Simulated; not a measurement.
## Run report: C₂H₇AlFN, molecular dynamics

- system: C₂H₇AlFN, SMILES C[NH][Al]([CH3])[F]
- method: RKS BLYP/def2-SVP

The geometry comes from this level: PBE0-D4/def2-TZVP.

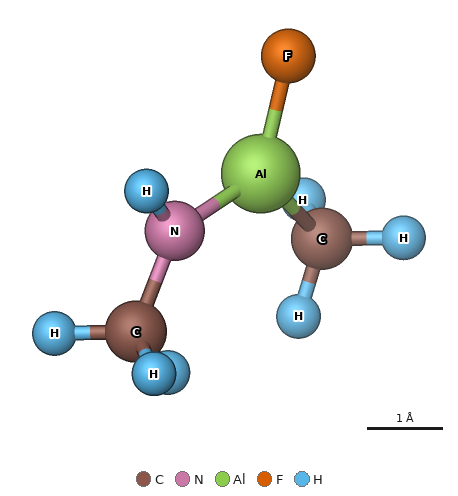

The input geometry (ball-and-stick view, seen at a tilt). Sticks mark near contacts. Bond lengths as drawn: Al–C 1.94 Å, Al–F 1.66 Å, Al–N 1.76 Å, C–H 1.09 to 1.10 Å, C–N 1.45 Å and H–N 1.01 Å.

**The input**
```yaml
crystal:
  periodic: [false, false, false]
  atoms:
    - {symbol: C, position_ang: [-1.782808, 0.362846, -0.472647]}
    - {symbol: N, position_ang: [-0.483618, 0.474506, -1.099243]}
    - {symbol: Al, position_ang: [1.099092, 0.058233, -0.443529]}
    - {symbol: C, position_ang: [1.401202, -0.662856, 1.329109]}
    - {symbol: F, position_ang: [2.381312, 0.322499, -1.458291]}
    - {symbol: H, position_ang: [-2.288047, 1.331797, -0.381309]}
    - {symbol: H, position_ang: [-2.453813, -0.311787, -1.017756]}
    - {symbol: H, position_ang: [-1.679107, -0.039139, 0.538333]}
    - {symbol: H, position_ang: [-0.545143, 0.845300, -2.035833]}
    - {symbol: H, position_ang: [1.877304, -1.646175, 1.273376]}
    - {symbol: H, position_ang: [0.476021, -0.771656, 1.899805]}
    - {symbol: H, position_ang: [2.074506, -0.018668, 1.901984]}
basis:
  gaussian: {orbitals: def2-SVP}
hamiltonian: {xc: {name: BLYP}}
md: {timestep: 0.5 fs, n_steps: 20, ensemble: nvt_nose_hoover, temperature: 300, initial_velocities: maxwell_boltzmann, seed: 125}
```

Run on 4 threads of AMD EPYC, 15 GiB of memory available, shared host.

Launched with:
```bash
dft run in.yaml --threads 4 --pin off --events-out ev --progress --plain --max-ram 10444MiB
```

**Output**
```
Functional definition: BLYP
  name "BLYP"
  cite "Becke, Phys. Rev. A 38, 3098 (1988) doi:10.1103/PhysRevA.38.3098"
  cite "Lee, Yang & Parr, Phys. Rev. B 37, 785 (1988) doi:10.1103/PhysRevB.37.785"
  parameter beta = 0.0042
  parameter a = 0.04918
  parameter b = 0.132
  parameter c = 0.2533
  parameter d = 0.349
  exchange = b88_x(beta = beta)
  correlation = lyp_c(a = a, b = b, c = c, d = d)
1235 factors; their error is unknown
mean field evaluation 1: about -12965.6110 eV, gradient 9.5e1 eV
mean field evaluation 2: about -12910.7492 eV, gradient 1.6e2 eV
mean field evaluation 4: about -12985.4750 eV, gradient 1.5e1 eV
mean field evaluation 8: about -12985.9026 eV, gradient 2.2e-1 eV
mean field evaluation 16: about -12985.8387 eV, gradient 2.8e-3 eV
mean field -12985.83874636 eV, -477.2207718112 hartree, gradient 1.3e-5 eV, S^2 0.000000; 0 other end points of the search recorded, 0 dependent functions left out
the calculation of the forces begins
reference -12985.83908859 eV, -477.2207843879 hartree; 24, 24 occupied and 85, 85 virtual orbitals, 1235 factors
md step     0: t =     0.00 fs  T =   300.0 K  F+E_penalty+E_count = -12985.83874636 eV  E_kin = 0.387780 eV  conserved = -12985.45096637 eV  (29 SCF iters)
these checks for a lower state are left out or cut short: starts, cluster_reference, orbital_swaps, neighbouring_geometries, increment
1235 factors; their error is unknown
mean field -12985.81116722 eV, -477.2197582965 hartree, gradient 2.1e-5 eV, S^2 0.000000; 0 other end points of the search recorded, 0 dependent functions left out
[... from here on the field's lines of each further geometry are left out, up to the last ...]
md step     1: t =     0.50 fs  T =   279.0 K  F+E_penalty+E_count = -12985.81116722 eV  E_kin = 0.360595 eV  conserved = -12985.45057242 eV  (32 SCF iters)
md step     2: t =     1.00 fs  T =   245.7 K  F+E_penalty+E_count = -12985.76731516 eV  E_kin = 0.317597 eV  conserved = -12985.44971987 eV  (32 SCF iters)
md step     3: t =     1.50 fs  T =   210.4 K  F+E_penalty+E_count = -12985.72067518 eV  E_kin = 0.271918 eV  conserved = -12985.44876254 eV  (32 SCF iters)
md step     4: t =     2.00 fs  T =   184.0 K  F+E_penalty+E_count = -12985.68604493 eV  E_kin = 0.237876 eV  conserved = -12985.44818091 eV  (32 SCF iters)
md step     5: t =     2.50 fs  T =   173.4 K  F+E_penalty+E_count = -12985.67236728 eV  E_kin = 0.224125 eV  conserved = -12985.44826604 eV  (31 SCF iters)
md step     6: t =     3.00 fs  T =   177.6 K  F+E_penalty+E_count = -12985.67840795 eV  E_kin = 0.229531 eV  conserved = -12985.44891531 eV  (31 SCF iters)
md step     7: t =     3.50 fs  T =   189.2 K  F+E_penalty+E_count = -12985.69420156 eV  E_kin = 0.244529 eV  conserved = -12985.44973259 eV  (32 SCF iters)
md step     8: t =     4.00 fs  T =   198.6 K  F+E_penalty+E_count = -12985.70688376 eV  E_kin = 0.256650 eV  conserved = -12985.45032028 eV  (31 SCF iters)
md step     9: t =     4.50 fs  T =   198.3 K  F+E_penalty+E_count = -12985.70673798 eV  E_kin = 0.256363 eV  conserved = -12985.45049271 eV  (31 SCF iters)
md step    10: t =     5.00 fs  T =   185.8 K  F+E_penalty+E_count = -12985.69025918 eV  E_kin = 0.240125 eV  conserved = -12985.45028680 eV  (31 SCF iters)
md step    11: t =     5.50 fs  T =   162.6 K  F+E_penalty+E_count = -12985.65989188 eV  E_kin = 0.210233 eV  conserved = -12985.44984813 eV  (32 SCF iters)
md step    12: t =     6.00 fs  T =   133.8 K  F+E_penalty+E_count = -12985.62198659 eV  E_kin = 0.172889 eV  conserved = -12985.44932183 eV  (31 SCF iters)
md step    13: t =     6.50 fs  T =   105.2 K  F+E_penalty+E_count = -12985.58458426 eV  E_kin = 0.136032 eV  conserved = -12985.44880887 eV  (32 SCF iters)
md step    14: t =     7.00 fs  T =    83.3 K  F+E_penalty+E_count = -12985.55574369 eV  E_kin = 0.107651 eV  conserved = -12985.44837932 eV  (32 SCF iters)
md step    15: t =     7.50 fs  T =    73.1 K  F+E_penalty+E_count = -12985.54229336 eV  E_kin = 0.094505 eV  conserved = -12985.44810287 eV  (32 SCF iters)
md step    16: t =     8.00 fs  T =    78.1 K  F+E_penalty+E_count = -12985.54862568 eV  E_kin = 0.100915 eV  conserved = -12985.44805566 eV  (32 SCF iters)
md step    17: t =     8.50 fs  T =    98.7 K  F+E_penalty+E_count = -12985.57547188 eV  E_kin = 0.127566 eV  conserved = -12985.44829139 eV  (32 SCF iters)
md step    18: t =     9.00 fs  T =   132.1 K  F+E_penalty+E_count = -12985.61909944 eV  E_kin = 0.170743 eV  conserved = -12985.44879983 eV  (31 SCF iters)
md step    19: t =     9.50 fs  T =   172.2 K  F+E_penalty+E_count = -12985.67153466 eV  E_kin = 0.222570 eV  conserved = -12985.44949068 eV  (31 SCF iters)
the calculation of the forces begins
reference -12985.72238664 eV, -477.2164956704 hartree; 24, 24 occupied and 85, 85 virtual orbitals, 1235 factors
1235 factors; their error is unknown
mean field evaluation 192: about -12985.7888 eV, gradient 2.2e-1 eV
mean field -12985.72204290 eV, -477.2164830379 hartree, gradient 2.4e-5 eV, S^2 0.000000; 1 other end points of the search recorded, 0 dependent functions left out
the calculation of the forces begins
reference -12985.72238664 eV, -477.2164956704 hartree; 24, 24 occupied and 85, 85 virtual orbitals, 1235 factors
md step    20: t =    10.00 fs  T =   210.8 K  F+E_penalty+E_count = -12985.72204290 eV  E_kin = 0.272465 eV  conserved = -12985.45021210 eV  (31 SCF iters)
```

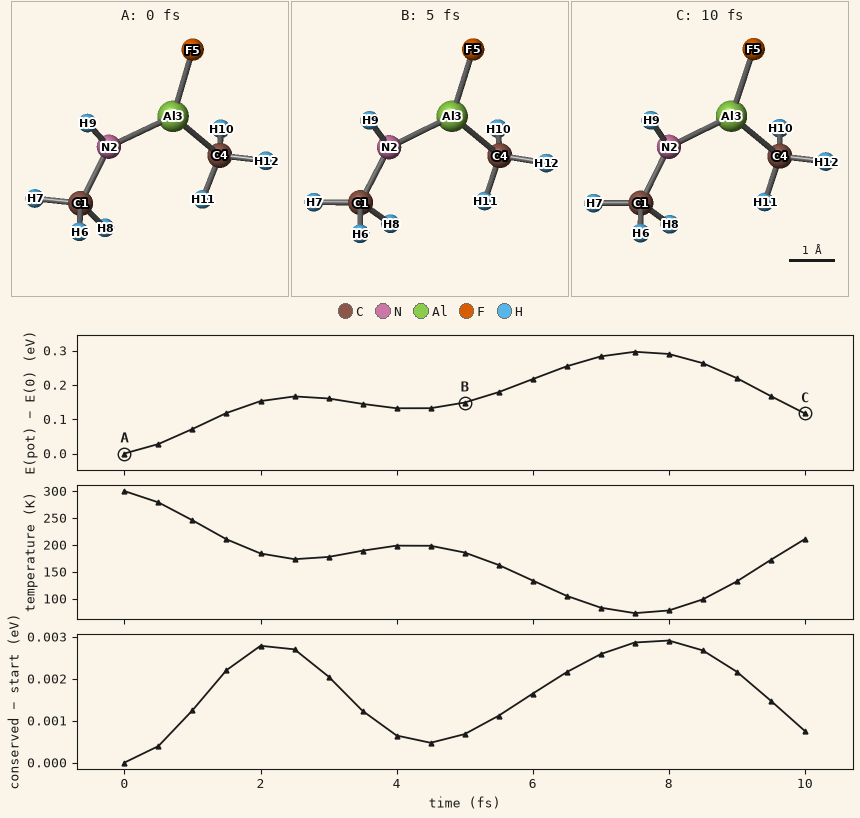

Frames of the molecular dynamics (ball-and-stick, seen at a tilt) above the curves, on which the letters mark them. The trajectory kept here has 21 frames over 10 fs. The temperature starts at 300 K, ranges from 73 to 300 K and averages 131 K over the second half. The potential energy ends 0.117 eV above its first value. The conserved quantity stays within 0.0029 eV. After an unweighted best fit of the last frame on the first, the root-mean-square displacement is 0.07 Å, and H8 has moved furthest (0.13 Å).

```
Total energy: -12985.72238664 eV, -477.2164956704 hartree
Atom 0 at    -1.772674     0.376832    -0.475211 Å, force    -0.666618    -1.055287     0.186721 eV/Å
Atom 1 at    -0.484565     0.478413    -1.095448 Å, force     0.129464     0.027787    -0.728789 eV/Å
Atom 2 at     1.078411     0.018274    -0.453154 Å, force     0.975245     0.160744     0.133006 eV/Å
Atom 3 at     1.391970    -0.644184     1.340213 Å, force    -0.740539    -0.617986     0.508571 eV/Å
Atom 4 at     2.403897     0.353459    -1.463723 Å, force    -0.265324    -0.143633     0.160970 eV/Å
Atom 5 at    -2.286443     1.329359    -0.334027 Å, force    -0.351374     0.699342    -0.103994 eV/Å
Atom 6 at    -2.537393    -0.357603    -0.926085 Å, force     0.785621     0.574900     0.119772 eV/Å
Atom 7 at    -1.548501     0.012916     0.534436 Å, force    -0.435074    -0.250412     0.554844 eV/Å
Atom 8 at    -0.445824     0.859167    -2.034632 Å, force    -0.393217     0.247352    -0.544122 eV/Å
Atom 9 at     1.866952    -1.647892     1.250803 Å, force     0.182796     0.145607     0.172895 eV/Å
Atom 10 at     0.483880    -0.798542     2.000789 Å, force     0.434553     0.170281    -0.560398 eV/Å
Atom 11 at     2.059354     0.034905     1.892835 Å, force     0.344467     0.041305     0.100525 eV/Å
Dipole moment:    -0.361204    -0.054697     0.137163 e Å
```

**Trajectory as extended XYZ (Å, eV, eV/Å), 8 of the 21 frames kept, from step=0 to step=20**
```
12
Properties=species:S:1:pos:R:3:forces:R:3 step=0 time_fs=0.0 energy=-12985.83875 temperature=300.0
C    -1.7828    0.3628   -0.4726    0.0992   0.0120  -0.0577
N    -0.4836    0.4745   -1.0992    0.0665  -0.0823   0.1969
Al    1.0991    0.0582   -0.4435   -0.1380  -0.1739   0.4831
C     1.4012   -0.6629    1.3291   -0.0729   0.1019  -0.2424
F     2.3813    0.3225   -1.4583    0.7346   0.1537  -0.5882
H    -2.2880    1.3318   -0.3813   -0.3453   0.4954   0.0657
H    -2.4538   -0.3118   -1.0178   -0.4302  -0.3421  -0.2588
H    -1.6791   -0.0391    0.5383   -0.0040  -0.1989   0.5143
H    -0.5451    0.8453   -2.0358   -0.0286   0.2662  -0.6783
H     1.8773   -1.6462    1.2734    0.2366  -0.4908  -0.0285
H     0.4760   -0.7717    1.8998   -0.4528  -0.0640   0.3072
H     2.0745   -0.0187    1.9020    0.3348   0.3228   0.2866
12
Properties=species:S:1:pos:R:3:forces:R:3 step=3 time_fs=1.5 energy=-12985.72068 temperature=210.4
C    -1.7802    0.3618   -0.4802    0.6671   1.3292   1.2116
N    -0.4851    0.4732   -1.0914    0.1895   0.3878  -1.2893
Al    1.0952    0.0524   -0.4460    0.0479  -0.1498   0.5125
C     1.3986   -0.6605    1.3303    0.9380   0.6494  -0.8323
F     2.3836    0.3270   -1.4581    0.6013   0.1221  -0.4948
H    -2.2942    1.3465   -0.3703   -0.0543  -0.0006   0.0244
H    -2.4486   -0.2911   -0.9754   -1.2332  -1.2630  -1.0163
H    -1.6237   -0.0309    0.5342   -0.2635  -0.1260   0.4092
H    -0.5194    0.8544   -2.0545   -0.0505  -0.1407   0.3452
H     1.8504   -1.6432    1.2627    0.5774  -0.7341  -0.0078
H     0.5213   -0.7762    1.9027   -1.7943  -0.1728   1.0176
H     2.0574    0.0046    1.9071    0.3745   0.0986   0.1199
12
Properties=species:S:1:pos:R:3:forces:R:3 step=6 time_fs=3.0 energy=-12985.67841 temperature=177.6
C    -1.7765    0.3629   -0.4856    0.3521   1.4822   1.8411
N    -0.4863    0.4725   -1.0855    0.3183   0.6767  -2.2639
Al    1.0914    0.0465   -0.4480    0.2499  -0.1131   0.4941
C     1.3976   -0.6571    1.3302    0.9472   0.5745  -0.5011
F     2.3865    0.3316   -1.4585    0.4407   0.0822  -0.3803
H    -2.3015    1.3613   -0.3588    0.1988  -0.4352  -0.0455
H    -2.4682   -0.2958   -0.9534   -1.0219  -1.1457  -0.9304
H    -1.5741   -0.0252    0.5385   -0.5562   0.0158   0.0609
H    -0.4948    0.8608   -2.0665   -0.1316  -0.3722   0.9348
H     1.8354   -1.6550    1.2519    0.5933  -0.3988   0.0663
H     0.5305   -0.7843    1.9260   -1.6544  -0.1256   0.8455
H     2.0482    0.0299    1.9147    0.2636  -0.2407  -0.1215
12
Properties=species:S:1:pos:R:3:forces:R:3 step=9 time_fs=4.5 energy=-12985.70674 temperature=198.3
C    -1.7723    0.3666   -0.4879   -0.6628   0.5424   1.7164
N    -0.4870    0.4727   -1.0829    0.4139   0.6527  -2.3606
Al    1.0877    0.0405   -0.4497    0.4452  -0.0675   0.4371
C     1.3982   -0.6527    1.3293    0.0030  -0.0530   0.5212
F     2.3900    0.3363   -1.4593    0.2678   0.0368  -0.2565
H    -2.3049    1.3672   -0.3483    0.2994  -0.5889  -0.1140
H    -2.5083   -0.3237   -0.9505    0.0663  -0.1658  -0.2536
H    -1.5363   -0.0193    0.5442   -0.7967   0.1080  -0.2293
H    -0.4731    0.8597   -2.0597   -0.2334  -0.2952   0.7620
H     1.8328   -1.6750    1.2426    0.3859   0.2588   0.1782
H     0.5061   -0.7947    1.9662   -0.3317   0.0786  -0.1132
H     2.0446    0.0500    1.9199    0.1434  -0.5067  -0.2877
12
Properties=species:S:1:pos:R:3:forces:R:3 step=11 time_fs=5.5 energy=-12985.65989 temperature=162.6
C    -1.7700    0.3697   -0.4876   -1.1925  -0.1620   1.4852
N    -0.4871    0.4735   -1.0833    0.4290   0.4644  -1.9442
Al    1.0855    0.0364   -0.4506    0.5641  -0.0350   0.3888
C     1.3986   -0.6498    1.3291   -0.5877  -0.5046   1.0828
F     2.3925    0.3394   -1.4600    0.1529   0.0046  -0.1729
H    -2.3036    1.3643   -0.3426    0.2640  -0.5059  -0.1452
H    -2.5359   -0.3457   -0.9526    0.7293   0.4418   0.1374
H    -1.5203   -0.0142    0.5457   -0.8863   0.1130  -0.2972
H    -0.4613    0.8554   -2.0457   -0.2882  -0.0810   0.2433
H     1.8359   -1.6861    1.2384    0.2303   0.6396   0.2435
H     0.4839   -0.8011    1.9931    0.4796   0.2066  -0.7031
H     2.0440    0.0578    1.9201    0.1056  -0.5815  -0.3183
12
Properties=species:S:1:pos:R:3:forces:R:3 step=14 time_fs=7.0 energy=-12985.55574 temperature=83.3
C    -1.7685    0.3740   -0.4851   -1.4592  -0.9699   1.0473
N    -0.4868    0.4751   -1.0862    0.3636   0.0439  -0.9126
Al    1.0825    0.0304   -0.4516    0.7228   0.0186   0.3104
C     1.3984   -0.6462    1.3304   -1.1027  -0.9585   1.4233
F     2.3964    0.3442   -1.4612   -0.0090  -0.0451  -0.0512
H    -2.2975    1.3516   -0.3366    0.0704  -0.1277  -0.1556
H    -2.5630   -0.3698   -0.9526    1.2711   0.9546   0.4382
H    -1.5123   -0.0047    0.5428   -0.8792   0.0324  -0.1693
H    -0.4488    0.8483   -2.0227   -0.3320   0.3502  -0.8078
H     1.8445   -1.6907    1.2366    0.0755   0.9009   0.2917
H     0.4605   -0.8067    2.0198    1.1392   0.3106  -1.1734
H     2.0452    0.0591    1.9148    0.1395  -0.5101  -0.2410
12
Properties=species:S:1:pos:R:3:forces:R:3 step=17 time_fs=8.5 energy=-12985.57547 temperature=98.7
C    -1.7695    0.3766   -0.4806   -1.2287  -1.3581   0.5279
N    -0.4859    0.4769   -1.0905    0.2458  -0.1801  -0.3117
Al    1.0801    0.0243   -0.4525    0.8599   0.0835   0.2259
C     1.3962   -0.6443    1.3343   -1.1957  -1.0189   1.2024
F     2.4002    0.3489   -1.4625   -0.1500  -0.0952   0.0614
H    -2.2899    1.3364   -0.3339   -0.1993   0.3933  -0.1281
H    -2.5637   -0.3741   -0.9438    1.2865   1.0003   0.4298
H    -1.5229    0.0054    0.5366   -0.7056  -0.1191   0.1828
H    -0.4435    0.8483   -2.0161   -0.3575   0.5389  -1.2598
H     1.8550   -1.6767    1.2409    0.0612   0.7143   0.2650
H     0.4606   -0.8057    2.0220    1.1288   0.3002  -1.1298
H     2.0496    0.0498    1.9046    0.2546  -0.2592  -0.0659
12
Properties=species:S:1:pos:R:3:forces:R:3 step=20 time_fs=10.0 energy=-12985.72204 temperature=210.8
C    -1.7727    0.3768   -0.4752   -0.6666  -1.0553   0.1867
N    -0.4846    0.4784   -1.0954    0.1295   0.0278  -0.7288
Al    1.0784    0.0183   -0.4532    0.9752   0.1607   0.1330
C     1.3920   -0.6442    1.3402   -0.7405  -0.6180   0.5086
F     2.4039    0.3535   -1.4637   -0.2653  -0.1436   0.1610
H    -2.2864    1.3294   -0.3340   -0.3514   0.6993  -0.1040
H    -2.5374   -0.3576   -0.9261    0.7856   0.5749   0.1198
H    -1.5485    0.0129    0.5344   -0.4351  -0.2504   0.5548
H    -0.4458    0.8592   -2.0346   -0.3932   0.2474  -0.5441
H     1.8670   -1.6479    1.2508    0.1828   0.1456   0.1729
H     0.4839   -0.7985    2.0008    0.4346   0.1703  -0.5604
H     2.0594    0.0349    1.8928    0.3445   0.0413   0.1005
```

**Results in brief**

| quantity | value |
| --- | --- |
| outcome | finished |
| mean temperature over the second half | 131 K |
| trajectory | 20 steps, 10 fs |
| ensemble | nvt_nose_hoover |
| temperature in the input | 300 K |
| time step | 0.5 fs |
| potential energy (last step) | −12985.7224 eV |
| SCF solution under orbital rotations (last step) | stable |
| largest force (length of the vector) (last step) | 1.262 eV/Å |
| dipole moment (last step) | 1.87 D |
| wall time | 8.5 s (CPU time 31 s) |
| peak memory | 0.18 GiB |

**Remarks**

So short a trajectory is not equilibrated. The temperature stays far from the 300 K of the thermostat over the second half: the run isn't equilibrated.
